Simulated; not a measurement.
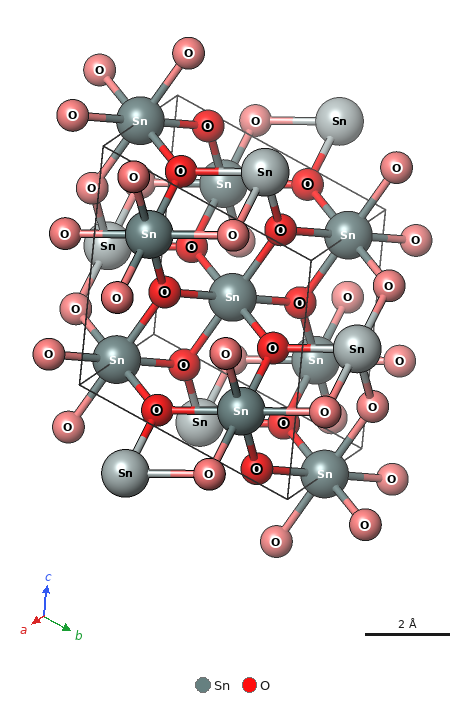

The input geometry (ball-and-stick view of the cell of the calculation, seen slightly off an axis; neighbours outside the cell are drawn fainter). Near neighbours in the crystal (not all of them lie inside the picture): Sn has 6 O at 2.05 to 2.07 Å; O has 3 Sn at 2.05 to 2.07 Å.

## SnO2: single-point calculation

The run: single-point calculation of SnO2 (P-1, 12 atoms in the cell). Method and program: DFT r2SCAN, scalar-relativistic, plane waves, PAW, no spin polarisation.

The structure derives from a Materials Project entry. It belongs to a series of runs on one base structure; here: band edges sought over the zone.

### Input
```yaml
crystal:
  lattice:
    - [-3.2005645535, 3.365520571, 3.3655272524]
    - [3.2005645535, -3.365520571, 3.3655272524]
    - [3.2264483513, 3.3383027311, -3.3927451464]
  atoms:
    - { symbol: Sn, position: [0.9999968839, 0.2499969438, 0.7500000789] }
    - { symbol: Sn, position: [3.1161e-06, 0.7500030562, 0.2499999211] }
    - { symbol: Sn, position: [0.5, 0.5, 0.5] }
    - { symbol: Sn, position: [0.5, 0.0, 0.0] }
    - { symbol: O, position: [0.1943502792, 0.1943882314, 0.5007073091] }
    - { symbol: O, position: [0.6942612741, 0.7503814893, 0.9439497522] }
    - { symbol: O, position: [0.1943503459, 0.6943865748, 1.0007055743] }
    - { symbol: O, position: [0.3057501667, 0.7496299699, 0.5560502622] }
    - { symbol: O, position: [0.6942498333, 0.2503700301, 0.4439497378] }
    - { symbol: O, position: [0.3057387259, 0.2496185107, 0.0560502478] }
    - { symbol: O, position: [0.8056496541, 0.3056134252, -0.0007055743] }
    - { symbol: O, position: [0.8056497208, 0.8056117686, 0.4992926909] }
basis:
  ecutwfc: 500
kpoints:
  mp_grid: { grid: [6, 6, 6] }
  band_path: { path: [VBM, CBM], npoints: 2 }
hamiltonian:
  xc: r2scan
scf:
  occupations: { method: gaussian, width: 0.02 }
output:
  forces: true
  stress: true
  eigenvalues: true
checkpoint:
  read: start.run
  write: ck
  compress: false
  write_wavefunctions: false
  write_every: 100000
```

Launched with:
```bash
dft run input.yaml --threads 2 --pin off --max-ram 5120MiB --backend cpu --events-out ev --progress --plain --runs-dir out
```

### What the program printed
```
Warning: the atoms were moved onto the symmetric positions of the space group found under crystal.symmetry.tolerance 1.0e-5 (fractional; no operation is sought that the atoms, as they stand in a round, miss by more than twice it, and no atom is moved by as much as it), and the run uses the moved positions. Before a round's move an operation carried an atom to 7.70e-5 Å from where it should land, the largest such distance. Atom 5 (counting from 0) moved farthest, by 3.85e-5 Å; the longest move in fractions of the cell, of whichever atom, is 0.80 of the tolerance, in 1 round. To run the atoms as typed, lower crystal.symmetry.tolerance until the operations that they miss are no longer found, or set crystal.symmetry.detect: false (a key that needs symmetry detection or time reversal refuses this as the deck is read). The positions used, in the order of the run's atom list: position: [1.0, 0.25, 0.75]; position: [-2.4653740962783666e-17, 0.75, 0.24999999999999997]; position: [0.5, 0.5, 0.5]; position: [0.5, 0.0, 0.0]; position: [0.19435031255000002, 0.1943874031, 0.5007064417]; position: [0.6942555537, 0.7503757597, 0.9439497450000001]; position: [0.19435031255000002, 0.6943874031, 1.0007064417]; position: [0.3057444463, 0.7496242403, 0.556050255]; position: [0.6942555537, 0.25037575970000003, 0.443949745]; position: [0.3057444463, 0.2496242403, 0.05605025499999997]; position: [0.80564968745, 0.3056125969, -0.0007064417000000416]; position: [0.80564968745, 0.8056125969, 0.4992935583];
Warning: checkpoint.read: the run can stay near the saved state's solution: 6 site(s) moved relative to the saved geometry (max |Δs| = 5.730e-6 fractional); the SCF starts from the saved state under `checkpoint.density_extrapolation: transplant`, in force with no word given. A run without `checkpoint.read` takes nothing of the state. A lower free energy from it at the same positions (and U, V and field ramp, if any) shows a solution that this start missed, and an equal or higher one rules none out (checkpoint.read, Limitations, in the input reference)
Engine: dft, aarch64-unknown-linux-gnu
Pseudopotentials: kind: paw
Pseudopotential: Sn, paw, valence charge 14, recommended cutoff 500 eV (meta_gga), Sn.paw
Pseudopotential: O, paw, valence charge 6, recommended cutoff 500 eV (meta_gga), O.paw
Functional definition: r2SCAN
  parameter k0 = 0.174
  parameter k1 = 0.065
  parameter a1 = 4.9479
  exchange = r2scan_x(k0 = k0, k1 = k1, a1 = a1)
  correlation = r2scan_c
Crystal: 12 atoms, lattice volume = 145.008 Å³
Basis set: ecut = 500 eV, 3701 PW (Γ), exchange–correlation on 180×180×180 points (64 copies of the dense FFT grid, shifted against one another)
Bands: 64, of which v1, the nominal top of the filled ones, is band 52 counted from 1 (51 counted from 0)
Symmetry: 4 space group operations
Space group: P-1 (ITA 2), of the structure as read, at distance tolerance 5.3e-5 Å
k-points: 112 of 216
Non-local potential: Sn, projectors of the file, l = 0: 2, l = 1: 2, l = 2: 2, l = 3: 2
Non-local potential: O, projectors of the file, l = 0: 2, l = 1: 2, l = 2: 1
PAW form: soft (Blöchl's): semilocal exchange-correlation on the pseudo side does not see the compensation charge
PAW frozen core: Sn, regenerated for the run's functional (the file was generated under x = pbe(κ = 0.804, μ = 0.2195149727645171), c = pbe(β = 0.06672455060314922))
PAW frozen core: O, regenerated for the run's functional (the file was generated under x = pbe(κ = 0.804, μ = 0.2195149727645171), c = pbe(β = 0.06672455060314922))
PAW one-centre angular grid: Sn, 590 points (default); XC on 249 of its mesh's 2787 points in the sphere
PAW one-centre angular grid: O, 302 points (default); XC on 160 Gauss nodes
Initial density: read from a saved state, or passed on in memory by an earlier SCF of this step, an earlier step, the calling program or the single point that the run made first, carried with its atoms to this geometry
Initial wavefunctions: pseudopotential atomic-orbital guess
Functional: x = r2scan, c = r2scan; τ floored in thin density (d = 2e-4 eV/Å³)
iter 1 solved again at ethr=9.76e-8 eV; its pass at ethr=3.10e-3 eV (dr2=1.02e-4 eV) is discarded
SCF iter   1: F=—  HF=-28704.850752 eV  |F-HF|=—  |Δ(HF+E_count)|=         —  Δρ=1.76e-6  dr2=3.17e-9  dr2_τ=2.69e-7  ethr=9.76e-8  ⟨swp⟩=3.9  Hψ=51085  notcnv=0
eigensolver tolerance schedule: the retry pair's looser diagonalisation over-reported the residual by 31995.61 of it (diagonalisation noise at an unbounded share of the residual, at the tolerance the schedule requests for it); recorded, not acted on — ethr = c·dr2/N_el stays at c = 1.0e-1
preconditioner: auto → Resta (q_TF=auto, 2.581 Å⁻¹)  ε∞=3.3  [insulator: Δε(μ)=1.753 eV  Ē_g=20.761 eV  σ=0.020 eV  W_gap=1.00  n_scr=42 (ndim 8)  ℏωp=31.4 eV  f_vac=0.028  D(μ)=0.00/eV (n_scr^D=0)  ε∞_Penn≈3.3]
SCF iter   2: F=—  HF=-28704.850840 eV  |F-HF|=—  |Δ(HF+E_count)|=   8.78e-5  Δρ=1.48e-6  dr2=2.25e-9  dr2_τ=5.26e-10  ethr=3.05e-12  ⟨swp⟩=5.0  Hψ=34403  notcnv=0
SCF iter   3: F=-28704.850840 eV  HF=-28704.850840 eV  |F-HF|=2.11e-10  |Δ(HF+E_count)|=  4.58e-10  Δρ=7.35e-7  dr2=5.47e-10  dr2_τ=5.37e-11  ethr=2.17e-12  ⟨swp⟩=1.5  Hψ=18098  notcnv=0
SCF 1 converged in 3 iterations: F = -28704.850840 eV  dr2 = 5.47e-10
  greatest PAW one-centre occupation: 0.996 electrons in one spin orbital (limit 2), on the Sn atom at site 1 (counted from 0), in its partial waves of l = 2
NSCF: frozen V_eff on 112 k-points
NSCF: frozen V_eff on 112 k-points
NSCF: frozen V_eff on 28 k-points
NSCF: frozen V_eff on 12 k-points
NSCF: frozen V_eff on 7 k-points
NSCF: frozen V_eff on 7 k-points
NSCF: frozen V_eff on 7 k-points
NSCF: frozen V_eff on 7 k-points
NSCF: frozen V_eff on 3 k-points
SCF converged after 3 iterations
Free energy (F): -28704.850840 eV
Harris-Foulkes:  -28704.850840 eV  (|F-HF|=2.11e-10)
Internal energy: -28704.850840 eV  (E = F + TS)
E sigma→0 (E₀):  -28704.850840 eV
Fermi energy:    9.762470 eV
--- Per-component energies (eV) ---
  E_band       = -328.946938
  E_kinetic    = 2171.305064
  E_local      = -5760.997767  (includes V_loc(G=0)·N_el)
  E_nonlocal   = 263.056401
  E_hartree    = 2999.620184
  E_xc         = -2071.575298
  E_vxc        = -1245.286720  (∫ρ·V_xc dr)
  E_paw        = -17972.518490  (= ΣΔE_a)
  E_vpaw       = -1834.856350  (= ΣTr[D̂ρ^β])
  E_aug_tail   = 0.008034  (compensation charges beyond the density's cutoff)
  E_vtau       = 78.584987  (kinetic-family band-sum trace: ∫τ·v_τ [+ j·A + Jᵃ·Aᵃ] dr)
  E_ewald      = -8336.434719
  E_core_change = 2.685752  (= ΣΔE_core)
  E_smearing   = -0.000000  (= −TS)
  E_closure    = -0.000000  (closes the sum)
  Σ components = -28704.850840   (vs F -28704.850840, Δ=0.00e0)
--- Forces (eV/Å), atoms counted from 1 ---
  atom   1  Sn     0.00000000     0.00000000     0.00000000
  atom   2  Sn     0.00000000     0.00000000     0.00000000
  atom   3  Sn     0.00000000     0.00000000     0.00000000
  atom   4  Sn     0.00000000     0.00000000     0.00000000
  atom   5  O     -0.00113126     0.00122054     0.00345551
  atom   6  O     -0.00007410    -0.00016895     0.00097270
  atom   7  O     -0.00113126     0.00122054     0.00345551
  atom   8  O      0.00007410     0.00016895    -0.00097270
  atom   9  O     -0.00007410    -0.00016895     0.00097270
  atom  10  O      0.00007410     0.00016895    -0.00097270
  atom  11  O      0.00113126    -0.00122054    -0.00345551
  atom  12  O      0.00113126    -0.00122054    -0.00345551
  max |Σ_I F_I| component: 2.17e-19 eV/Å
--- Stress (GPa, compression-positive) ---
       -1.086752       0.046576       0.423948
        0.046577       1.130472       0.164369
        0.423948       0.164368      -0.528796
  P = ⅓ Tr σ = -0.1617 GPa (-1.617 kbar)
--- Band table (eV; the first three rows and the last of 112) ---
  k-point 0: bands = ["-12.8688", "-12.6044", "-12.5682", "-12.1037", "-12.0883", "-11.9728", "-11.6952", "-11.6884", "-11.6673", "-11.6343", "-11.5548", "-11.5449", "-11.5311", "-11.4958", "-11.4787", "-11.4688", "-11.4582", "-11.4423", "-11.4405", "-11.4274", "-10.7956", "-9.1521", "-9.0992", "-8.9732", "-8.9387", "-7.6589", "-7.6324", "-7.1638", "0.8544", "1.0267", "1.0417", "3.9155", "3.9405", "4.8915", "4.8976", "4.9551", "5.7687", "6.3741", "6.4031", "6.5678", "6.5738", "6.9222", "7.0215", "7.6487", "7.6908", "7.9370", "7.9465", "8.0265", "8.0702", "8.1123", "8.1431", "8.8859", "10.6390", "14.3984", "14.4200", "15.6445", "15.8769", "15.9103", "18.5182", "18.5549", "20.0464", "20.2739", "20.7248", "20.7267"]
  k-point 1: bands = ["-12.8117", "-12.6357", "-12.5225", "-12.1177", "-12.0124", "-11.9615", "-11.7937", "-11.7500", "-11.6819", "-11.6374", "-11.5490", "-11.5397", "-11.5292", "-11.4973", "-11.4792", "-11.4766", "-11.4713", "-11.4638", "-11.4505", "-11.4380", "-10.7272", "-9.1352", "-9.0163", "-8.9811", "-8.9449", "-7.7232", "-7.6335", "-7.2505", "0.9478", "1.1999", "1.3079", "4.1116", "4.1347", "4.6282", "4.9569", "5.0797", "5.3804", "5.8874", "6.2759", "6.2902", "6.4934", "7.1024", "7.2882", "7.4074", "7.4315", "7.8831", "7.9182", "7.9920", "7.9964", "8.0676", "8.1377", "8.7756", "11.3944", "14.5468", "14.6534", "15.6829", "16.2703", "16.3107", "18.4711", "18.7102", "19.5758", "20.3513", "20.6002", "20.9132"]
  k-point 2: bands = ["-12.6693", "-12.6335", "-12.3904", "-12.2070", "-12.1366", "-11.9538", "-11.8665", "-11.8329", "-11.6511", "-11.6100", "-11.5516", "-11.5344", "-11.5255", "-11.5177", "-11.5023", "-11.4948", "-11.4803", "-11.4796", "-11.4681", "-11.4575", "-10.4939", "-9.5647", "-8.8947", "-8.8029", "-8.6853", "-7.9711", "-7.5837", "-7.4310", "1.2426", "1.5675", "2.0135", "3.9129", "4.4162", "4.6655", "4.6753", "5.1004", "5.1679", "5.3998", "5.9405", "6.0047", "6.3124", "6.6660", "6.9388", "7.3732", "7.5643", "7.6977", "7.8080", "7.9154", "7.9740", "8.1014", "8.2008", "8.5740", "12.7756", "14.6422", "15.2342", "15.8250", "17.1781", "17.2851", "18.3507", "18.9347", "19.1244", "19.4761", "20.4736", "20.8535"]
  k-point 111: bands = ["-12.6060", "-12.5888", "-12.5684", "-12.5523", "-12.0876", "-12.0714", "-11.6907", "-11.6826", "-11.6696", "-11.6655", "-11.5424", "-11.5286", "-11.5130", "-11.5018", "-11.4958", "-11.4847", "-11.4651", "-11.4489", "-11.4392", "-11.4264", "-9.2639", "-9.2165", "-9.1381", "-9.1089", "-8.9463", "-8.9188", "-7.5864", "-7.5569", "1.8290", "1.8297", "3.4362", "3.4890", "4.7062", "4.7583", "5.0597", "5.0650", "5.1839", "5.2052", "5.8729", "5.9415", "6.3069", "6.3333", "6.9306", "6.9403", "7.2105", "7.2357", "7.5704", "7.5972", "7.6079", "7.6556", "7.9590", "8.0056", "14.2832", "14.3096", "15.7337", "15.7410", "17.0669", "17.0718", "19.4238", "19.4479", "20.3444", "20.3772", "20.7850", "20.7910"]
```

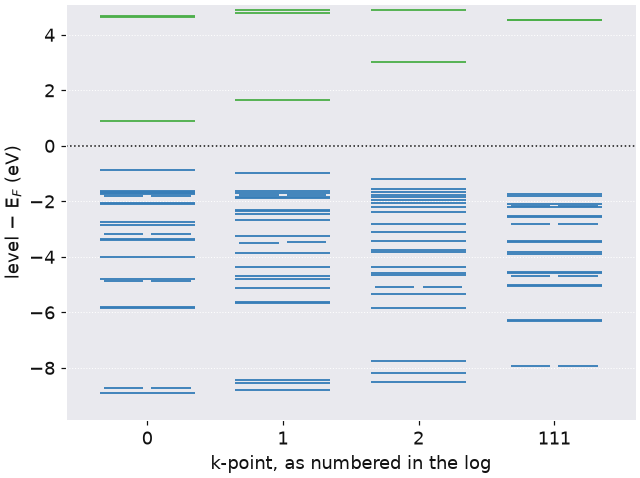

Kohn–Sham levels near the Fermi level (dotted) at the few k-points that the log prints; levels within 0.02 eV of each other stand side by side. Among these points the highest filled and lowest empty levels are 1.75 eV apart, which is the gap on the mesh.

### Key numbers

```csv
quantity,value
outcome,converged
space group (tolerance 0.01 Å),P-1 (2)
electrons treated,104
free energy,−28704.8508 eV
Fermi energy,9.762 eV
gap on the k-point mesh,1.75 eV
gap on the band path,1.75 eV
pressure,−0.16 GPa
largest force (length of the vector),0.004 eV/Å
hardware,"2 threads of Arm Neoverse V2, 24 GiB of memory available, shared host"
wall time,1.9 min (CPU time 3.9 min)
peak memory,1.3 GiB
```

### Remarks

Warnings of the run: the structure was made exactly symmetric.
